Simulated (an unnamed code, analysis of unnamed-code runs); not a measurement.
# MgH2 (P4_2/mnm): V_H, q = 0, part 2 of 2

Wanted: the geometry of V_H at charge 0 in MgH2 (P4_2/mnm), and the states that it brings. We take a cell of 144 host atoms with 1 H taken out.

unnamed code; plane-wave PAW DFT, PBEsol; relaxation and single points of a defect supercell.

So far: Starting point; Relaxation, PBEsol.

### 3. Single point

Level of this step: plane-wave PAW DFT, PBEsol; single point of a neutral defect supercell on the structure relaxed with PBEsol (unnamed code).

This run also reports how far each state near the gap is spread, and the spin density at the nuclei.

The input, q0_M1.point/input.yaml:

```yaml
crystal:
  checkpoint: "../q0_M1.relax_smeared.run"
  host: checkpoint
basis:
  ecutwfc: 420
  xc_grid: 2
hamiltonian:
  xc: pbesol
kpoints:
  mp_grid: { grid: [1, 1, 1] }
magnetization:
  spin_polarized: true
  initial_magnetization: 1
  spin_locking: { lock_magnetization: hard }
scf:
  occupations: { method: fermi_dirac, width: 0.01 }
  max_iter: 60
output:
  forces: true
  eigenvalues: true
  charged_corrections:
    epsilon: [4.16, 4.16, 4.21]
    static_epsilon: [11.89, 11.89, 8.5]
    defect_position: [0.472772, 0.518152, 0.625]
  eigenstates: { localisation: true }
  populations: true
  efg: {}
  band_densities: [{ bands: [v1, v1] }, { bands: [c1, c1] }]
  write_density: true
  write_potential: true
  volumetric_format: npy
checkpoint:
  read: "../q0_M1.relax_smeared.run"
  write: "../q0_M1.point.run"
  compress: false
  write_wavefunctions: false
  write_every: 100000
```

Command:

```bash
$ dft run input.yaml --threads 4 --pin off --max-ram 7536MiB --backend cpu --events-out ev --progress --plain --runs-dir out
```

Numbers of over 12 decimals in the logs are rounded to 6 here.

What it wrote:

```text
[...]
crystal.checkpoint: the structure is that of <dir>, a `relax` run, at its step 5: its result, under pbesol at a charge of 0 e; 143 atoms read, 0 with a starting moment; crystal.structure_sha256 for this input is
[...]
Crystal: 143 atoms, lattice volume = 1446.977 Å³
Basis set: ecut = 420 eV, 28237 PW (Γ), exchange–correlation on 150×240×180 points (8 copies of the dense FFT grid, shifted against one another)
Bands: 431, of which v1, the nominal top of the filled ones, is band 288 counted from 1 (287 counted from 0)
Symmetry: 1 space group operations
[...]
k-points: 1
[...]
Starting moments: Σ|m| = 1 μB on 143 of 143 sites; this step starts from the density that it was given
[...]
SCF iter   1: F=—  HF=-93289.908632 eV  |F-HF|=—  |Δ(HF+E_count)|=         —  Δρ=5.80e-7 (↑5.64e-7 ↓5.80e-7)  dr2=1.68e-8  dr2_m=7.04e-11  M=1.000 μB ∫|m|=1.051 μB  β_m=0.30  ethr=9.21e-12  ⟨swp⟩=5.0  Hψ=2017  notcnv=0
[...]
SCF iter   2: F=-93289.908632 eV  HF=-93289.908632 eV  |F-HF|=9.94e-9  |Δ(HF+E_count)|=   6.65e-9  Δρ=4.40e-7 (↑4.27e-7 ↓4.40e-7)  dr2=9.87e-9  dr2_m=4.42e-11  M=1.000 μB ∫|m|=1.051 μB  ethr=2.91e-12  ⟨swp⟩=5.5  Hψ=2787  notcnv=0
SCF 1 converged in 2 iterations: F = -93289.908632 eV  dr2 = 9.87e-9
[...]
SCF converged after 2 iterations
Magnetization: 1.0000 μB (288.0000 up, 287.0000 down)
Absolute magnetization: 1.0508 μB (∫|ρ↑−ρ↓|, with the PAW one-centre terms)
[...]
Per-site moments (μB) at R_I (Å): [(0.000114186, 0.795411), (7.077284552443559e-5, 0.795726), (1.572544427504534e-5, 0.795333), [... 140 left out ...]
Free energy (F): -93289.908632 eV
[...]
Internal energy: -93289.908632 eV  (E = F + TS)
E sigma→0 (E₀):  -93289.908632 eV
Fermi energy:    4.688535 (↑ 4.896445, ↓ 3.594848) eV
[...]
--- Forces (eV/Å), atoms counted from 1 ---
  atom   1  Mg     0.00022382     0.00043467    -0.00055254
  atom   2  Mg    -0.00056121    -0.00035044    -0.00015188
  [... 37 atoms left out ...]
  atom  40  Mg    -0.00006819    -0.00001128     0.00092354
  [... 1 atom left out ...]
  atom  42  H      0.00083030    -0.00051164    -0.00005599
  [... 2 atoms left out ...]
  atom  45  H     -0.00185988     0.00153649     0.00037315
  [... 1 atom left out ...]
  atom  47  H      0.00073356     0.00165819     0.00033927
  [... 57 atoms left out ...]
  atom 105  H     -0.00156818     0.00020371     0.00042387
  [... 2 atoms left out ...]
  atom 108  Mg     0.00020478     0.00117430     0.00035494
  [... 3 atoms left out ...]
  atom 112  H      0.00030065    -0.00120828     0.00043493
  [... 3 atoms left out ...]
  atom 116  H     -0.00046300     0.00040896    -0.00015358
  [... 7 atoms left out ...]
  atom 124  H      0.00072267     0.00060548    -0.00057759
  [... 9 atoms left out ...]
  atom 134  Mg     0.00063586    -0.00033232     0.00012276
  [... 9 atoms left out ...]
  max |Σ_I F_I| component: 1.50e-5 eV/Å
--- PAW observables at the nuclei: V_zz in 10²¹ V/m², potentials from the cell's mean, atoms counted from 1 ---
  [... 78 lines on atoms farther from the defect left out ...]
  atom  40  Mg V_zz =    +0.903880   η = 0.2080   by run symmetry: allowed
            electrostatic potential = -1096.998802 V   contact ρ = 7763.218858 e/Å³   contact ρ_s (e/Å³): all electrons +0.804442, valence +0.799292
  [... 2 lines on atoms farther from the defect left out ...]
  atom  42  H  V_zz =    -0.542662   η = 0.6073   by run symmetry: allowed
[...]
atom  45  H  V_zz =    -0.543367   η = 0.6080   by run symmetry: allowed
[...]
atom  47  H  V_zz =    -0.520792   η = 0.3640   by run symmetry: allowed
[...]
atom 105  H  V_zz =    -0.549261   η = 0.6028   by run symmetry: allowed
[...]
atom 108  Mg V_zz =    -0.847170   η = 0.4640   by run symmetry: allowed
[...]
atom 112  H  V_zz =    -0.549649   η = 0.6067   by run symmetry: allowed
[...]
atom 116  H  V_zz =    -0.549350   η = 0.6076   by run symmetry: allowed
[...]
atom 124  H  V_zz =    -0.542926   η = 0.6038   by run symmetry: allowed
[...]
atom 134  Mg V_zz =    +0.925740   η = 0.1900   by run symmetry: allowed
[...]
--- Band table (eV) ---
[...]
--- Löwdin populations: 143 sites ---
  site symbol       q [e]    m [muB]
     0     Mg      8.5638     0.0003
     1     Mg      8.5637     0.0001
  [... 37 atoms left out ...]
    39     Mg      8.6804     0.1312
  [... 1 atom left out ...]
    41      H      1.6703     0.0105
  [... 2 atoms left out ...]
    44      H      1.6703     0.0112
  [... 1 atom left out ...]
    46      H      1.6665     0.0329
  [... 57 atoms left out ...]
   104      H      1.6712     0.0103
  [... 2 atoms left out ...]
   107     Mg      8.6962     0.1604
  [... 3 atoms left out ...]
   111      H      1.6709     0.0122
  [... 3 atoms left out ...]
   115      H      1.6707     0.0114
  [... 7 atoms left out ...]
   123      H      1.6703     0.0116
  [... 9 atoms left out ...]
   133     Mg      8.6852     0.1317
  [... 9 atoms left out ...]
  spilling = 0.007633 (of n_electrons = 575.000000)
--- Band densities, each state counted as filled ---
  window                                       electrons  max residual (eV)  cut levels
  bands: [v1, v1]                    1.000000 + 1.000000             6.5e-5           0
  bands: [c1, c1]                    1.000000 + 1.000000             5.6e-6           0
```

Run time: 34 s. Hardware: 4 threads of Intel Xeon Platinum 8259CL at 2.50GHz (Skylake/Cascade Lake), shared host; peak memory 3.4 GiB.

From eigenstates.tsv, first k-point; energies on the run's zero. The participation number counts the atoms that a state is spread over, of 143; bands count from 0.

```
spin  band  energy (eV)  occupation  participation  largest share on  share
down   281        1.676        1.00           51.6                H6   0.05
down   282        1.679        1.00           41.7               H65   0.05
down   283        1.679        1.00           50.1                H5   0.05
down   284        1.685        1.00           44.7               H64   0.04
down   285        1.923        1.00           67.2              H130   0.04
down   286        1.962        1.00           74.5              H118   0.02
down   287        5.228        0.00           17.4             Mg108   0.12
down   288        5.670        0.00          113.3              Mg74   0.01
down   289        5.678        0.00          110.0             Mg108   0.02
down   290        5.872        0.00          129.7              H128   0.01
down   291        5.875        0.00          128.5              H139   0.01
  up   282        1.672        1.00           50.1               H56   0.05
  up   283        1.673        1.00           45.0              H101   0.05
  up   284        1.676        1.00           41.8                H5   0.04
  up   285        1.916        1.00           66.3              H130   0.04
  up   286        1.956        1.00           74.3               H71   0.02
  up   287        4.149        1.00           12.4             Mg108   0.16
  up   288        5.649        0.00          113.2              Mg40   0.02
  up   289        5.653        0.00          112.9             Mg108   0.02
  up   290        5.851        0.00          133.7               H42   0.01
  up   291        5.851        0.00          133.7               H45   0.01
  up   292        6.298        0.00          118.3               H95   0.01
```

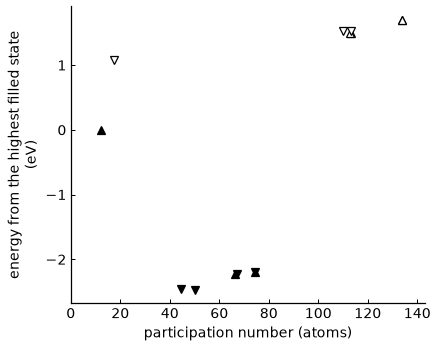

States next to the filling edge at the first k-point: energy against spread. Filled marks are occupied, open marks empty; triangles up and down are the spins.

Under PBEsol at the zone centre alone, the highest filled state is spin up, spread over 12 of 143 atoms, and the lowest empty one, 1.08 eV above it, is spin down, spread over 17 of 143 atoms.

Valence electrons by atom (Löwdin), nearest atoms first, with the excess over far atoms of the same element, which can also hold differences between inequivalent host sites (the log counts sites from 0):

```
 atom  distance from the centre (Å)  electrons  excess
Mg108                          1.91      8.696   0.131
 Mg40                          1.96      8.680   0.115
Mg134                          1.96      8.685   0.120
  H47                          2.44      1.667  -0.008
 H116                          2.71      1.671  -0.004
 H105                          2.72      1.671  -0.004
  H42                          2.73      1.670  -0.005
  H45                          2.73      1.670  -0.005
```

The atoms' spheres hold 0.18 of the 1 μB, none over 0.02 μB.

Contact couplings A = (2/3) μ0 ge μB gN μN ρs / (2S h), for each element's most abundant magnetic isotope:

```
 atom  isotope  distance from the centre (Å)  contact spin density (e/Å³)  A (MHz)
Mg108     25Mg                          1.91                        0.885    -35.9
 Mg40     25Mg                          1.96                        0.804    -32.6
Mg134     25Mg                          1.96                        0.800    -32.5
  H47       1H                          2.44                       0.0344     22.8
 H112       1H                          2.73                       0.0239     15.8
 H116       1H                          2.71                       0.0214     14.2
 H124       1H                          2.73                       0.0206     13.7
  H45       1H                          2.73                       0.0198     13.1
  H36       1H                          6.78                       0.0197     13.0
 H140       1H                          2.74                       0.0197     13.0
```

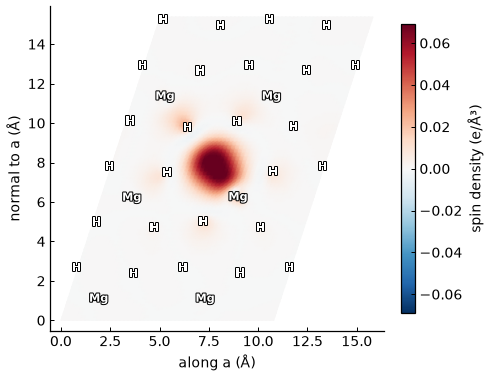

Spin density in the ab plane at fractional z = 0.625, through the centre, with atoms of Mg and H within 0.45 Å of it.

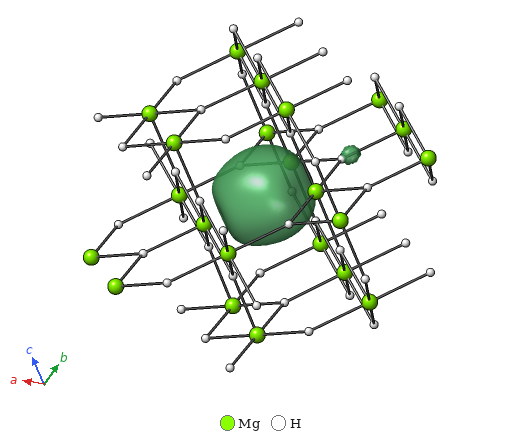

Surface of spin density = 0.018 e/Å³, which holds about 50 % of the integral of its size. Atoms within 5.5 Å of the centre are drawn.

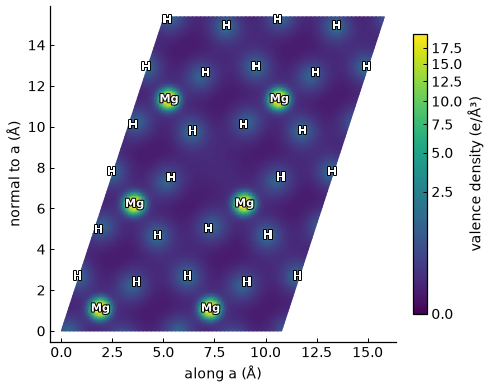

Valence density in the ab plane at fractional z = 0.625, through the centre, with atoms of Mg and H within 0.45 Å of it. It is the smooth field of the valence electrons, not physical close to the nuclei. The colour scale is stretched toward low values.

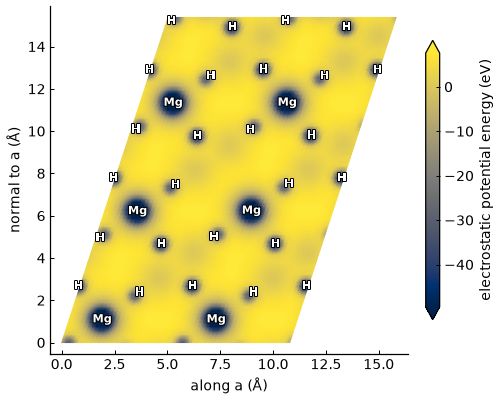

Electrostatic potential energy in the ab plane at fractional z = 0.625, through the centre, with atoms of Mg and H within 0.45 Å of it. With pseudopotentials it is smooth inside the atoms' cores, unlike the true potential.

From the caveats of place-levels on the PBEsol run of this state at the zone centre alone, each cut to its opening words:

- charge 0 (1 μB): its only k-point is the zone centre, where a defect's energies can be off by tenths of an eV or more
- charge 0 (1 μB): its displacements don't fall off away from the defect: farther atoms stand 0.013 Å off the host's places
- charge 0 (1 μB): flagged: stability check not made

### 4. Summary of results

```
charge                                                                 : 0
total moment                                                           : 1.00 μB, locked in the input
energy gained in the first finished relaxation of this state as set up : 0.81 eV, from the randomly displaced start
largest displacement from the ideal sites                              : 0.04 Å
atoms nearest to the centre                                            : Mg 1.91, Mg 1.96, Mg 1.96, H 2.44, H 2.71, H 2.72, H 2.73, H 2.73, H 2.73, H 2.73, H 2.73, H 2.74 Å
highest filled state at the first k-point                              : spin up, spread over 12 of 143 atoms
lowest empty state at the first k-point                                : 1.08 eV above it, spin down, spread over 17 of 143 atoms
largest contact hyperfine coupling                                     : -36 MHz (25Mg, Mg108)
```

**Reading.** At charge 0 the cell relaxes by 0.81 eV from its start (a figure that depends in part on that start) in its first finished relaxation; after the last one (PBEsol) atoms stand up to 0.04 Å from the ideal sites; at the first k-point the highest filled state is spread over 12 of 143 atoms and the lowest empty one lies 1.08 eV above it. place-levels (PBEsol) holds charge 0 at 1 μB, and puts (+1/0) at 2.44 eV above the valence top, with a gap of 3.47 eV. The energy fell by 0.809 eV from the randomly displaced start; against the sites as typed, H116 ends farthest off, by 0.04 Å, once the mean shift is taken out. Keep in mind: sampling at the zone centre alone can move energies of charged and open-shell states by tenths of an eV or more in cells of this size; PBEsol makes the gap too small and tends to spread out bound carriers.

[Logs are printed without paths, hosts, clocks, repeated set-up lines and the standing remarks that a program may print on its own settings, such as how far it seeks lower states.]

[Hosts, paths, dates, database ids (printed as entryN), source tags and the programs' standing remarks are cut or masked in the printed files.]

[A defect's name tells the site on which it was built; relaxed atoms can leave that site.]

[For some hosts the program warned that the k-mesh of the response run may be too coarse for force constants and the static dielectric constant; such warnings are not shown here.]
